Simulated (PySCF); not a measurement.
# NO (nitric oxide) at UPBE/def2-TZVPPD

What is the energy change on altering one bond length of NO (nitric oxide) at UPBE/def2-TZVPPD? The job is set up through a Python script.

The calculation is run with PySCF 2.14.0.

3 further runs of the same task are left out: 1 that didn't finish, 2 set aside as unsound or not needed. Runs told in other sessions of the task aren't counted.

## (1) Starting point

The species is NO (2 atoms), meant as a doublet with charge 0. As SMILES, `[N]=O`. Geometry: relaxed at GFN2-xTB.

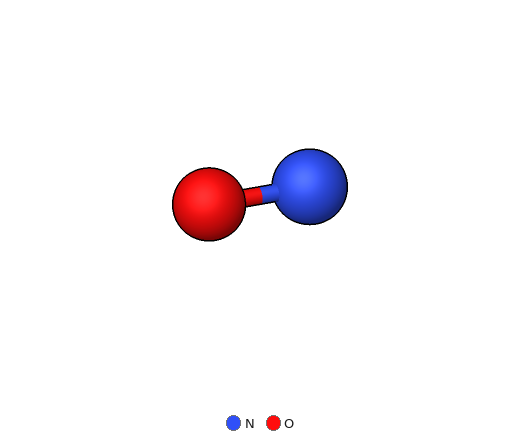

The structure, seen from a chosen angle (nitrogen blue, oxygen red).

## (2) The energy at UPBE/def2-TZVPPD

calc.py reads:

```python
from pyscf import gto, dft

molecule = gto.M(
    atom=[
    ('N', (-0.490230, 0.179450, -0.247330)),
    ('O', (0.490230, -0.179450, 0.247330)),
],
    spin=1,
    basis='def2-tzvppd',
    max_memory=1860,
    verbose=3,
)

mf = dft.UKS(molecule)
mf.xc = 'pbe'
mf.grids.level = 5
mf.conv_tol = 1e-10
mf.kernel()
if not mf.converged:
    mf = mf.newton().run(mf.mo_coeff, mf.mo_occ)

e_tot = mf.e_tot
print('E = %.10f Eh' % e_tot)
```

On the command line:

```bash
$ OMP_NUM_THREADS=1 python calc.py
```

The log of the run:

```text
converged SCF energy = -129.816859751505  <S^2> = 0.75197776  2S+1 = 2.0019768
E = -129.8168597515 Eh
```

Run time: 5.7 s. Hardware: 1 thread of Intel Xeon Platinum 8375C at 2.90GHz (Ice Lake), shared host; peak memory 0.36 GiB.

## (3) The distorted shape, same level

run.py reads:

```python
from pyscf import gto, dft

mol = gto.Mole()
mol.atom = '''
N       -1.274595       0.466569      -0.643057
O        0.490230      -0.179450       0.247330
'''
mol.charge = 0
mol.spin = 1
mol.verbose = 4
mol.max_memory = 1860
mol.basis = 'def2-tzvppd'
mol.build()

calc0 = dft.UKS(mol)
calc0.xc = 'pbe'
calc0.grids.level = 5
calc0.conv_tol = 1e-10
calc0.kernel()
if not calc0.converged:
    calc0 = calc0.newton().run(calc0.mo_coeff, calc0.mo_occ)

energy = calc0.e_tot
print('Final energy', energy)
```

On the command line:

```bash
$ OMP_NUM_THREADS=1 python run.py
```

The log of the run:

```text
PySCF version 2.14.0

[INPUT] num. atoms = 2
[INPUT] num. electrons = 15
[INPUT] charge = 0
[INPUT] spin (= nelec alpha-beta = 2S) = 1
[INPUT] symmetry False subgroup None
[INPUT] Mole.unit = angstrom
[INPUT] Symbol           X                Y                Z      unit          X                Y                Z       unit  Magmom
[INPUT]  1 N     -1.274595000000   0.466569000000  -0.643057000000 AA   -2.408635469740   0.881687628212  -1.215201612484 Bohr   0.0
[INPUT]  2 O      0.490230000000  -0.179450000000   0.247330000000 AA    0.926400438046  -0.339111353053   0.467385962389 Bohr   0.0

nuclear repulsion = 14.2498179871323
number of shells = 27
number of NR pGTOs = 107
number of NR cGTOs = 77
basis = def2-tzvppd
ecp = {}

******** <class 'pyscf.dft.uks.UKS'> ********
method = UKS
initial guess = minao
damping factor = 0
level_shift factor = 0
DIIS = <class 'pyscf.scf.diis.CDIIS'>
diis_start_cycle = 1
diis_space = 8
diis_damp = 0
SCF conv_tol = 1e-10
SCF conv_tol_grad = None
SCF max_cycles = 50
direct_scf = True
direct_scf_tol = 1e-13
number electrons alpha = 8  beta = 7
XC library pyscf.dft.libxc version 7.0.0
    S. Lehtola, C. Steigemann, M. J.T. Oliveira, and M. A.L. Marques.,  SoftwareX 7, 1–5 (2018)
XC functionals = pbe
    J. P. Perdew, K. Burke, and M. Ernzerhof.,  Phys. Rev. Lett. 77, 3865 (1996)
    J. P. Perdew, K. Burke, and M. Ernzerhof.,  Phys. Rev. Lett. 78, 1396 (1997)
    J. P. Perdew, K. Burke, and M. Ernzerhof.,  Phys. Rev. Lett. 77, 3865 (1996)
    J. P. Perdew, K. Burke, and M. Ernzerhof.,  Phys. Rev. Lett. 78, 1396 (1997)
radial grids:
    Treutler-Ahlrichs [JCP 102, 346 (1995); DOI:10.1063/1.469408] (M4) radial grids

[... 10 lines left out ...]
[... the frontier-level lines of each cycle are left out ...]
[... 92 lines left out ...]
converged SCF energy = -129.578991917184  <S^2> = 2.0335266  2S+1 = 3.0222684
Final energy -129.57899191718437
```

Wall time 10 s (1 thread of Intel Xeon Platinum 8375C at 2.90GHz (Ice Lake), shared host); peak memory 0.36 GiB.

## (4) Outcome

Level: UPBE/def2-TZVPPD.

```
                                                         quantity          value
                                        first shape: total energy  -129.81686 Eh
                                       first shape: dipole moment         0.21 D
                  first shape: HOMO energy (highest over α and β)       -4.52 eV
                   first shape: LUMO energy (lowest over α and β)       -4.24 eV
                                                first shape: ⟨S²⟩          0.752
                                    distorted shape: total energy  -129.57899 Eh
                                   distorted shape: dipole moment         1.01 D
              distorted shape: HOMO energy (highest over α and β)       -7.17 eV
               distorted shape: LUMO energy (lowest over α and β)       -6.20 eV
                                            distorted shape: ⟨S²⟩          2.034
energy change with the N1–O2 bond stretched from 1.155 to 2.080 Å       6.473 eV
```

What this shows: With the N1–O2 bond stretched from 1.155 to 2.080 Å the energy rises by 6.47 eV (149 kcal/mol). The first shape isn't relaxed at this level, so the change isn't measured from a minimum. ⟨S²⟩ (distorted shape) is 2.03 where a pure doublet has 0.75: the reference is spin-contaminated.
